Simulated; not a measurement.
# Relaxation around Cd on the Al site in AlP

Cd on the Al site in AlP, a crystal with space group F4̄3m: neutral, in a supercell of 54 atoms whose total spin moment was set to 1 μB. The atoms were relaxed with r²SCAN.

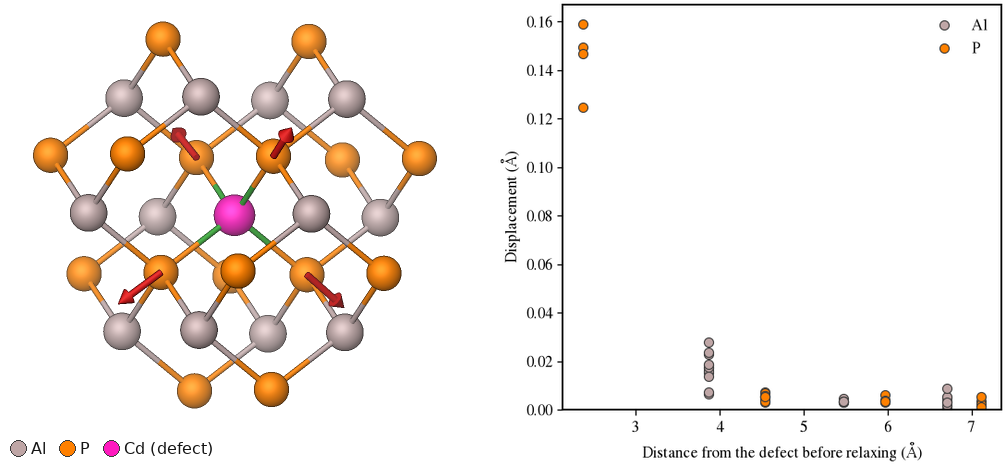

Left: the surroundings of the defect before relaxing, with arrows 9 times as long as the displacements. Right: how far each other atom moves.

The nearest neighbours of the Cd atom are four P. Their distance from it grows from 2.37 to 2.52 Å on average. They don't all do so alike: afterwards they lie between 2.48 and 2.55 Å away. The largest displacement of another atom is 0.16 Å; beyond 5.8 Å, half the shortest distance between a defect and its periodic image, no atom moves by more than 0.01 Å.

Measured cost: 23 min on 4 threads of Intel Xeon Platinum 8259CL at 2.50GHz (Skylake/Cascade Lake), shared host (relaxation of atoms, r2SCAN, spin-polarised, Al26CdP27, 54 atoms, k-mesh 2×2×2, cutoff 500 eV).
